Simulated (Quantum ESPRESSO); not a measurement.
# Magnetic state of Fe2As from several starts

A self-consistent run ends on one state, which hangs on the start. Several orders of Fe2As are started in Quantum ESPRESSO and their energies compared.

Calculated with Quantum ESPRESSO 7.5; PBE; plane waves with GBRV 1.5 PBE potentials, no spin-orbit coupling.

The database entry behind the starting cell is an old determination (1935), so it need not match the best structure at ambient conditions.

## Step 1: Starting point

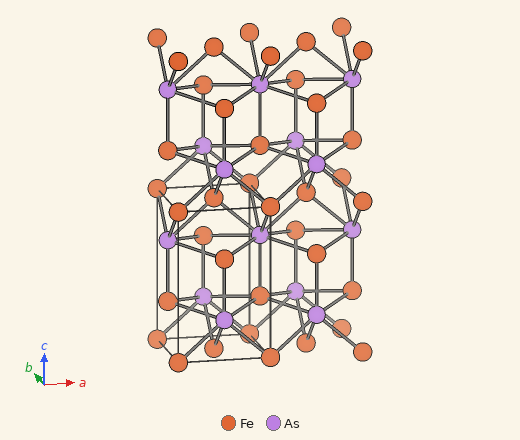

The starting structure, seen slightly off an axis (iron orange, arsenic purple). 2×1×2 cells are drawn. Some periodic images of atoms are drawn too.

The cell comes from the Crystallography Open Database.

## Step 2: Run 1, typed as ferro ++++

The signs are those of the starting moments on the seeded atoms, the atoms that are given a moment.

pw.in reads:

```
&CONTROL
  calculation = 'scf'
  prefix = 'pwscf'
  outdir = './tmp'
  pseudo_dir = './pseudo'
  disk_io = 'nowf'
/
&SYSTEM
  ibrav = 0
  celldm(1) = 8
  nat = 6
  ntyp = 2
  ecutwfc = 40
  ecutrho = 280
  nbnd = 54
  occupations = 'smearing'
  smearing = 'fd'
  degauss = 0.00367493
  nspin = 2
  starting_magnetization(1) = 0.175
  starting_magnetization(2) = 0
/
&ELECTRONS
  conv_thr = 1.2d-08
  electron_maxstep = 150
  mixing_beta = 0.3
/
ATOMIC_SPECIES
Fe     55.8450 fe_pbe_v1.5.uspp.F.UPF
As     74.9216 as_pbe_v1.uspp.F.UPF
CELL_PARAMETERS alat
   0.8567545817522    0.0000000000000    0.0000000000000
   0.0000000000000    0.8567545817522    0.0000000000000
   0.0000000000000    0.0000000000000    1.4109167677987
ATOMIC_POSITIONS crystal
Fe      0.0000000000    0.0000000000    0.0000000000
Fe      0.5000000000    0.5000000000    0.0000000000
Fe      0.0000000000    0.5000000000    0.3300000000
Fe      0.5000000000    0.0000000000    0.6700000000
As      0.0000000000    0.5000000000    0.7350000000
As      0.5000000000    0.0000000000    0.2650000000
K_POINTS automatic
8 8 8 0 0 0
```

Run with:

```
$ OMP_NUM_THREADS=1 mpirun -n 4 pw.x -nk 4 -in pw.in > pw.out
```

What it wrote:

```text
Program PWSCF v.7.5 starts

     Message from routine setup:
     using ibrav=0 with symmetry is DISCOURAGED, use correct ibrav instead

     K-points division:     npool     =       4
     Subspace diagonalization in iterative solution of the eigenvalue problem:

     G-vector sticks info
     --------------------
     sticks:   dense  smooth     PW     G-vecs:    dense   smooth      PW
     Sum        1049     593    185                41941    18133    3113

     Using Slab Decomposition

     bravais-lattice index     =            0
     lattice parameter (alat)  =       8.0000  a.u.
     unit-cell volume          =     530.2543 (a.u.)^3
     number of atoms/cell      =            6
     number of atomic types    =            2
     number of electrons       =        74.00
     number of Kohn-Sham states=           54
     kinetic-energy cutoff     =      40.0000  Ry
     charge density cutoff     =     280.0000  Ry
     scf convergence threshold =      1.2E-08
     mixing beta               =       0.3000
     number of iterations used =            8  plain     mixing
     Exchange-correlation= SLA  PW   PBE  PBE
                           (   1   4   3   4   0   0   0)

     celldm(1)=   8.000000  celldm(2)=   0.000000  celldm(3)=   0.000000
     celldm(4)=   0.000000  celldm(5)=   0.000000  celldm(6)=   0.000000

     crystal axes: (cart. coord. in units of alat)
               a(1) = (   0.856755   0.000000   0.000000 )
               a(2) = (   0.000000   0.856755   0.000000 )
               a(3) = (   0.000000   0.000000   1.410917 )

     reciprocal axes: (cart. coord. in units 2 pi/alat)
               b(1) = (  1.167195  0.000000  0.000000 )
               b(2) = (  0.000000  1.167195  0.000000 )
               b(3) = (  0.000000  0.000000  0.708759 )

     PseudoPot. # 1 for Fe read from file:
     fe_pbe_v1.5.uspp.F.UPF
     Pseudo is Ultrasoft + core correction, Zval = 16.0
     Generated by new atomic code, or converted to UPF format
     Using radial grid of  861 points,  6 beta functions with:
                l(1) =   0
                l(2) =   0
                l(3) =   1
                l(4) =   1
                l(5) =   2
                l(6) =   2
     Q(r) pseudized with  8 coefficients,  rinner =    1.000   1.000   1.000
                                                       1.000   1.000

     PseudoPot. # 2 for As read from file:
     as_pbe_v1.uspp.F.UPF
     Pseudo is Ultrasoft + core correction, Zval =  5.0
     Generated by new atomic code, or converted to UPF format
     Using radial grid of  875 points,  6 beta functions with:
                l(1) =   0
                l(2) =   0
                l(3) =   1
                l(4) =   1
                l(5) =   2
                l(6) =   2
     Q(r) pseudized with  8 coefficients,  rinner =    1.300   1.300   1.300
                                                       1.300   1.300

     atomic species   valence    mass     pseudopotential
     Fe               16.00    55.84500     Fe( 1.00)
     As                5.00    74.92160     As( 1.00)

     Starting magnetic structure
     atomic species   magnetization
     Fe              0.175
     As              0.000

     16 Sym. Ops., with inversion, found ( 8 have fractional translation)

   Cartesian axes

     site n.     atom                  positions (alat units)
         1        Fe     tau(   1) = (   0.0000000   0.0000000   0.0000000  )
         2        Fe     tau(   2) = (   0.4283773   0.4283773   0.0000000  )
         3        Fe     tau(   3) = (   0.0000000   0.4283773   0.4656025  )
         4        Fe     tau(   4) = (   0.4283773   0.0000000   0.9453142  )
         5        As     tau(   5) = (   0.0000000   0.4283773   1.0370238  )
         6        As     tau(   6) = (   0.4283773   0.0000000   0.3738929  )

     number of k points=    75  Fermi-Dirac smearing, width (Ry)=  0.0037
                       cart. coord. in units 2pi/alat
        k(    1) = (   0.0000000   0.0000000   0.0000000), wk =   0.0019531
        k(    2) = (   0.0000000   0.0000000   0.0885949), wk =   0.0039062
        k(    3) = (   0.0000000   0.0000000   0.1771898), wk =   0.0039062
        k(    4) = (   0.0000000   0.0000000   0.2657846), wk =   0.0039062
        k(    5) = (   0.0000000   0.0000000  -0.3543795), wk =   0.0019531
        [... 70 further k-points ...]

     Dense  grid:    41941 G-vectors     FFT dimensions: (  40,  40,  64)

     Smooth grid:    18133 G-vectors     FFT dimensions: (  30,  30,  45)

     Check: negative core charge=   -0.000032
     Generating pointlists ...
     new r_m :   0.2345 (alat units)  1.8764 (a.u.) for type    1
     new r_m :   0.2345 (alat units)  1.8764 (a.u.) for type    2

     Initial potential from superposition of free atoms

     starting charge      69.9995, renormalised to      74.0000
     Starting wfcs are   60 randomized atomic wfcs

     Self-consistent Calculation

     iteration #  1     ecut=    40.00 Ry     beta= 0.30
     Davidson diagonalization with overlap
     ethr =  1.00E-02,  avg # of iterations =  3.4

     total energy              =   -1079.91335519 Ry
     estimated scf accuracy    <       7.45213456 Ry

     total magnetization       =     8.36 Bohr mag/cell
     absolute magnetization    =     8.70 Bohr mag/cell

     iteration #  2     ecut=    40.00 Ry     beta= 0.30
     Davidson diagonalization with overlap
     ethr =  1.00E-02,  avg # of iterations =  2.1

     total energy              =   -1079.46633619 Ry
     estimated scf accuracy    <      20.90562078 Ry

     total magnetization       =     5.77 Bohr mag/cell
     absolute magnetization    =     6.33 Bohr mag/cell

     iteration #  3     ecut=    40.00 Ry     beta= 0.30
     Davidson diagonalization with overlap
     ethr =  1.00E-02,  avg # of iterations =  1.3

     total energy              =   -1081.05120825 Ry
     estimated scf accuracy    <      25.45348112 Ry

     total magnetization       =     6.11 Bohr mag/cell
     absolute magnetization    =     6.79 Bohr mag/cell

     [... further iterations left out ...]

     iteration # 17     ecut=    40.00 Ry     beta= 0.30
     Davidson diagonalization with overlap
     ethr =  3.44E-09,  avg # of iterations =  2.1

     total energy              =   -1081.94540956 Ry
     estimated scf accuracy    <       0.00000029 Ry

     total magnetization       =     6.66 Bohr mag/cell
     absolute magnetization    =     7.35 Bohr mag/cell

     iteration # 18     ecut=    40.00 Ry     beta= 0.30
     Davidson diagonalization with overlap
     ethr =  3.95E-10,  avg # of iterations =  4.1

     total energy              =   -1081.94540971 Ry
     estimated scf accuracy    <       0.00000047 Ry

     total magnetization       =     6.65 Bohr mag/cell
     absolute magnetization    =     7.35 Bohr mag/cell

     iteration # 19     ecut=    40.00 Ry     beta= 0.30
     Davidson diagonalization with overlap
     ethr =  3.95E-10,  avg # of iterations =  1.0

     total energy              =   -1081.94540978 Ry
     estimated scf accuracy    <       0.00000009 Ry

     total magnetization       =     6.65 Bohr mag/cell
     absolute magnetization    =     7.35 Bohr mag/cell

     iteration # 20     ecut=    40.00 Ry     beta= 0.30
     Davidson diagonalization with overlap
     ethr =  1.20E-10,  avg # of iterations =  1.7

     Magnetic moment per site  (integrated on atomic sphere of radius R)
     atom   1 (R=0.235)  charge= 14.3877  magn=  1.0332
     atom   2 (R=0.235)  charge= 14.3877  magn=  1.0332
     atom   3 (R=0.235)  charge= 14.2050  magn=  2.3795
     atom   4 (R=0.235)  charge= 14.2050  magn=  2.3795
     atom   5 (R=0.235)  charge=  2.6536  magn= -0.0552
     atom   6 (R=0.235)  charge=  2.6536  magn= -0.0552

     End of self-consistent calculation

     Number of k-points >= 100: set verbosity='high' to print the bands.

     the Fermi energy is    15.4473 ev

!    total energy              =   -1081.94540980 Ry
     estimated scf accuracy    <          2.5E-09 Ry
     smearing contrib. (-TS)   =      -0.00428555 Ry
     internal energy E=F+TS    =   -1081.94112425 Ry

     The total energy is F=E-TS. E is the sum of the following terms:
     one-electron contribution =    -627.16845192 Ry
     hartree contribution      =     353.00494540 Ry
     xc contribution           =    -180.38345346 Ry
     ewald contribution        =    -627.39416427 Ry

     total magnetization       =     6.65 Bohr mag/cell
     absolute magnetization    =     7.35 Bohr mag/cell

     convergence has been achieved in  20 iterations

=------------------------------------------------------------------------------=
   JOB DONE.
=------------------------------------------------------------------------------=
```

It took 2.5 min on 4 MPI ranks of Arm Neoverse V1, shared host; peak memory 0.69 GiB.

Spin moment in the atom's sphere by atom:

| atom | spin moment in the atom's sphere (μB) |
| --- | --- |
| Fe1 | 1.03 |
| Fe2 | 1.03 |
| Fe3 | 2.38 |
| Fe4 | 2.38 |
| As5 | -0.06 |
| As6 | -0.06 |

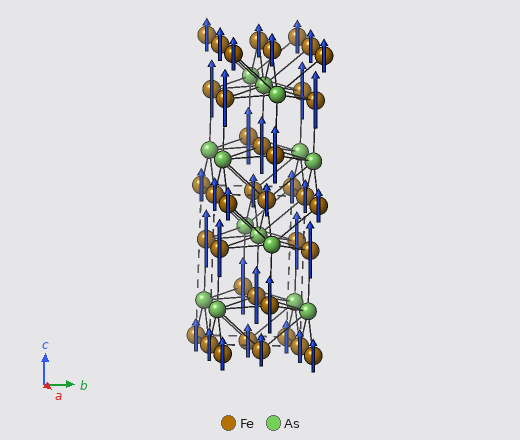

Spin moment in the atom's sphere as arrows, the longest 2.38 μB. Up and down stand for the sign. Arrows give size and sign along the axis of quantisation, drawn up and down the page. Each arrow also spans its atom, so small moments look longer than they are. 2×1×2 cells are drawn. Some periodic images of atoms are drawn too.

This step gave:

* smearing term TS: 0.05831 eV
* net moment: 6.652 μB
* integrated |m|: 7.351 μB
* final state: ferromagnetic

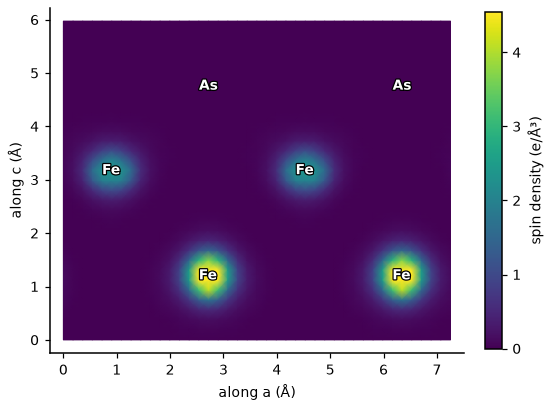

Spin density in the ac plane at fractional y = 0.000, with atoms of Fe and As within 0.2 Å of it. The map starts off the cell's origin, so that atoms lie inside it.

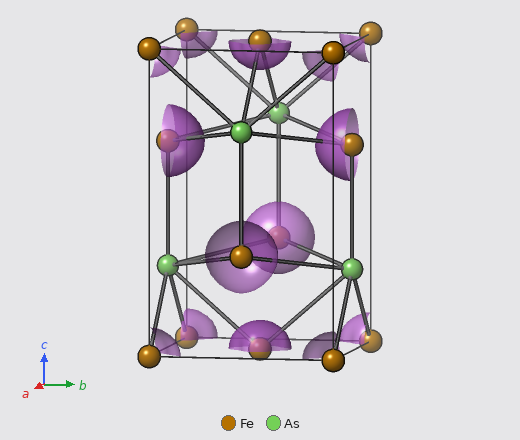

Surface of spin density = 0.36 e/Å³, which holds about 70 % of the integral of its size.

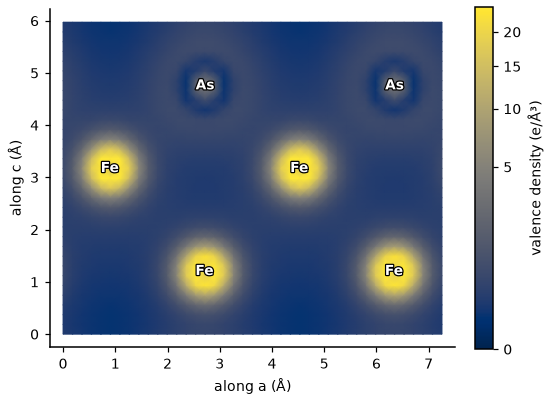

Valence density in the ac plane at fractional y = 0.000, with atoms of Fe and As within 0.2 Å of it. It is the smooth field of the valence electrons, not physical close to the nuclei. The map starts off the cell's origin, so that atoms lie inside it. The colour scale is stretched toward low values.

## Step 3: Run 2 (antiferro +−+−)

pw.in reads:

```
&CONTROL
  calculation = 'scf'
  prefix = 'pwscf'
  outdir = './tmp'
  pseudo_dir = './pseudo'
  disk_io = 'nowf'
/
&SYSTEM
  ibrav = 0
  celldm(1) = 8
  nat = 6
  ntyp = 3
  ecutwfc = 40
  ecutrho = 280
  nbnd = 48
  occupations = 'smearing'
  smearing = 'fd'
  degauss = 0.00367493
  nspin = 2
  starting_magnetization(1) = 0.175
  starting_magnetization(2) = -0.175
  starting_magnetization(3) = 0
/
&ELECTRONS
  conv_thr = 1.2d-08
  electron_maxstep = 150
  mixing_beta = 0.3
/
ATOMIC_SPECIES
Fe1    55.8450 fe_pbe_v1.5.uspp.F.UPF
Fe2    55.8450 fe_pbe_v1.5.uspp.F.UPF
As     74.9216 as_pbe_v1.uspp.F.UPF
CELL_PARAMETERS alat
   0.8567545817522    0.0000000000000    0.0000000000000
   0.0000000000000    0.8567545817522    0.0000000000000
   0.0000000000000    0.0000000000000    1.4109167677987
ATOMIC_POSITIONS crystal
Fe1     0.0000000000    0.0000000000    0.0000000000
Fe2     0.5000000000    0.5000000000    0.0000000000
Fe1     0.0000000000    0.5000000000    0.3300000000
Fe2     0.5000000000    0.0000000000    0.6700000000
As      0.0000000000    0.5000000000    0.7350000000
As      0.5000000000    0.0000000000    0.2650000000
K_POINTS automatic
8 8 8 0 0 0
```

What it wrote:

```text
[banner, memory and clock lines left out]
Program PWSCF v.7.5 starts

     Message from routine setup:
     using ibrav=0 with symmetry is DISCOURAGED, use correct ibrav instead

     bravais-lattice index     =            0
     lattice parameter (alat)  =       8.0000  a.u.
     unit-cell volume          =     530.2543 (a.u.)^3
     number of atoms/cell      =            6
     number of atomic types    =            3
     number of electrons       =        74.00
     number of Kohn-Sham states=           48
     kinetic-energy cutoff     =      40.0000  Ry
     charge density cutoff     =     280.0000  Ry
     scf convergence threshold =      1.2E-08
     mixing beta               =       0.3000
     number of iterations used =            8  plain     mixing
     Exchange-correlation= SLA  PW   PBE  PBE
                           (   1   4   3   4   0   0   0)

     celldm(1)=   8.000000  celldm(2)=   0.000000  celldm(3)=   0.000000
     celldm(4)=   0.000000  celldm(5)=   0.000000  celldm(6)=   0.000000

     crystal axes: (cart. coord. in units of alat)
               a(1) = (   0.856755   0.000000   0.000000 )
               a(2) = (   0.000000   0.856755   0.000000 )
               a(3) = (   0.000000   0.000000   1.410917 )

     reciprocal axes: (cart. coord. in units 2 pi/alat)
               b(1) = (  1.167195  0.000000  0.000000 )
               b(2) = (  0.000000  1.167195  0.000000 )
               b(3) = (  0.000000  0.000000  0.708759 )

     PseudoPot. # 1 for Fe read from file:
     fe_pbe_v1.5.uspp.F.UPF
     Pseudo is Ultrasoft + core correction, Zval = 16.0

     PseudoPot. # 2 for Fe read from file:
     fe_pbe_v1.5.uspp.F.UPF
     Pseudo is Ultrasoft + core correction, Zval = 16.0

     PseudoPot. # 3 for As read from file:
     as_pbe_v1.uspp.F.UPF
     Pseudo is Ultrasoft + core correction, Zval =  5.0

     atomic species   valence    mass     pseudopotential
     Fe1              16.00    55.84500     Fe( 1.00)
     Fe2              16.00    55.84500     Fe( 1.00)
     As                5.00    74.92160     As( 1.00)

     Starting magnetic structure
     atomic species   magnetization
     Fe1             0.175
     Fe2            -0.175
     As              0.000

      4 Sym. Ops. (no inversion) found

   Cartesian axes

     site n.     atom                  positions (alat units)
         1        Fe1    tau(   1) = (   0.0000000   0.0000000   0.0000000  )
         2        Fe2    tau(   2) = (   0.4283773   0.4283773   0.0000000  )
         3        Fe1    tau(   3) = (   0.0000000   0.4283773   0.4656025  )
         4        Fe2    tau(   4) = (   0.4283773   0.0000000   0.9453142  )
         5        As     tau(   5) = (   0.0000000   0.4283773   1.0370238  )
         6        As     tau(   6) = (   0.4283773   0.0000000   0.3738929  )

     number of k points=   125  Fermi-Dirac smearing, width (Ry)=  0.0037

     Number of k-points >= 100: set verbosity='high' to print them.

     Dense  grid:    41941 G-vectors     FFT dimensions: (  40,  40,  64)

     Smooth grid:    18133 G-vectors     FFT dimensions: (  27,  27,  45)

     Check: negative core charge=   -0.000032
     Generating pointlists ...
     new r_m :   0.2345 (alat units)  1.8764 (a.u.) for type    1
     new r_m :   0.2345 (alat units)  1.8764 (a.u.) for type    2
     new r_m :   0.2345 (alat units)  1.8764 (a.u.) for type    3

     Initial potential from superposition of free atoms

     starting charge      69.9995, renormalised to      74.0000
     Starting wfcs are   60 randomized atomic wfcs

     Self-consistent Calculation

     iteration #  1     ecut=    40.00 Ry     beta= 0.30
     Davidson diagonalization with overlap
     ethr =  1.00E-02,  avg # of iterations =  2.5

     total energy              =   -1079.87845588 Ry
     estimated scf accuracy    <       7.51127462 Ry

     total magnetization       =     0.00 Bohr mag/cell
     absolute magnetization    =     8.75 Bohr mag/cell

     iteration #  2     ecut=    40.00 Ry     beta= 0.30
     Davidson diagonalization with overlap
     ethr =  1.00E-02,  avg # of iterations =  2.7

     total energy              =   -1079.21842833 Ry
     estimated scf accuracy    <      28.86294536 Ry

     total magnetization       =    -0.00 Bohr mag/cell
     absolute magnetization    =     5.28 Bohr mag/cell

     [... further iterations left out ...]

     iteration # 35     ecut=    40.00 Ry     beta= 0.30
     Davidson diagonalization with overlap
     ethr =  4.44E-11,  avg # of iterations =  2.8

     total energy              =   -1081.91345796 Ry
     estimated scf accuracy    <       0.00000002 Ry

     total magnetization       =    -0.00 Bohr mag/cell
     absolute magnetization    =     7.41 Bohr mag/cell

     iteration # 36     ecut=    40.00 Ry     beta= 0.30
     Davidson diagonalization with overlap
     ethr =  3.03E-11,  avg # of iterations =  3.1

     Magnetic moment per site  (integrated on atomic sphere of radius R)
     atom   1 (R=0.235)  charge= 14.3870  magn=  1.0612
     atom   2 (R=0.235)  charge= 14.3869  magn= -1.0623
     atom   3 (R=0.235)  charge= 14.1996  magn=  2.3838
     atom   4 (R=0.235)  charge= 14.1996  magn= -2.3838
     atom   5 (R=0.235)  charge=  2.6625  magn= -0.0187
     atom   6 (R=0.235)  charge=  2.6625  magn=  0.0187

     End of self-consistent calculation

     Number of k-points >= 100: set verbosity='high' to print the bands.

     the Fermi energy is    15.4511 ev

!    total energy              =   -1081.91345802 Ry
     estimated scf accuracy    <          7.3E-09 Ry
     smearing contrib. (-TS)   =      -0.00501660 Ry
     internal energy E=F+TS    =   -1081.90844142 Ry

     The total energy is F=E-TS. E is the sum of the following terms:
     one-electron contribution =    -627.08831479 Ry
     hartree contribution      =     352.97010905 Ry
     xc contribution           =    -180.39607141 Ry
     ewald contribution        =    -627.39416427 Ry

     total magnetization       =    -0.00 Bohr mag/cell
     absolute magnetization    =     7.40 Bohr mag/cell

     convergence has been achieved in  36 iterations
```

The job ended after 6.7 min (4 MPI ranks; peak memory 0.85 GiB; 27 min of CPU time).

Spin moment in the atom's sphere by atom:

| atom | spin moment in the atom's sphere (μB) |
| --- | --- |
| Fe1 | 1.06 |
| Fe2 | -1.06 |
| Fe3 | 2.38 |
| Fe4 | -2.38 |
| As5 | -0.02 |
| As6 | 0.02 |

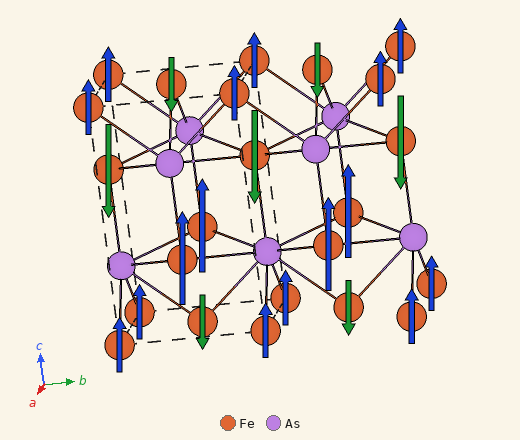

Spin moment in the atom's sphere as arrows, the longest 2.38 μB. Up and down stand for the sign. Arrows give size and sign along the axis of quantisation, drawn up and down the page. Each arrow also spans its atom, so small moments look longer than they are. The two directions have two colours. 1×2×1 cells are drawn. Some periodic images of atoms are drawn too.

Numbers from this step:

```yaml
smearing_term_ts: 0.06825 eV
net_moment: 0 μB
integrated_m: 7.404 μB
final_state: antiferromagnetic
```

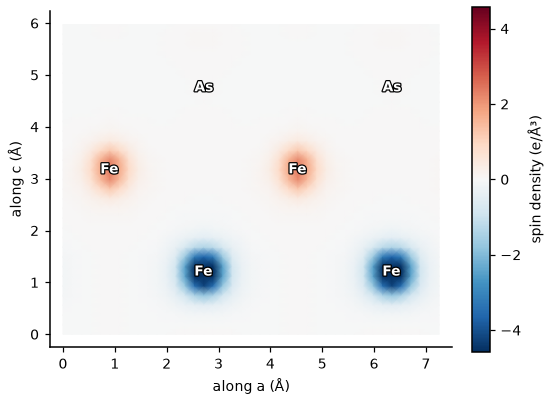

Spin density in the ac plane at fractional y = 0.000, with atoms of Fe and As within 0.2 Å of it. The map starts off the cell's origin, so that atoms lie inside it.

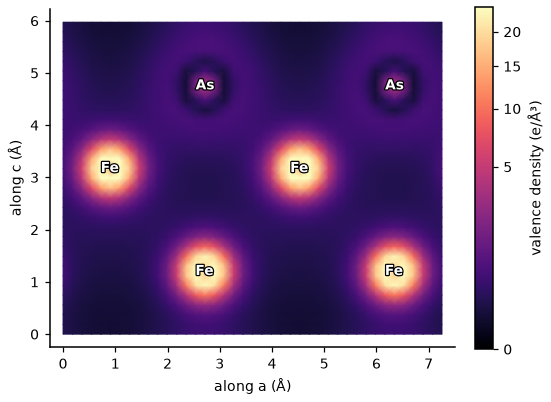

Valence density in the ac plane at fractional y = 0.000, with atoms of Fe and As within 0.2 Å of it. It is the smooth field of the valence electrons, not physical close to the nuclei. The map starts off the cell's origin, so that atoms lie inside it. The colour scale is stretched toward low values.

(Continued in part 2 of 2.)

[Logs and program files are shortened in this print: banners, set-up blocks, solver, clock and traceback lines can be left out without a mark of their own.]

[Logs are printed without paths, hosts, clocks, repeated set-up lines and the standing remarks that a program may print on its own settings, such as how far it seeks lower states.]

[Hosts, paths, dates, database ids (printed as entryN), source tags and the programs' standing remarks are cut or masked in the printed files.]

[Where a cell is said to come from a database of computed structures, the database is the Materials Project.]
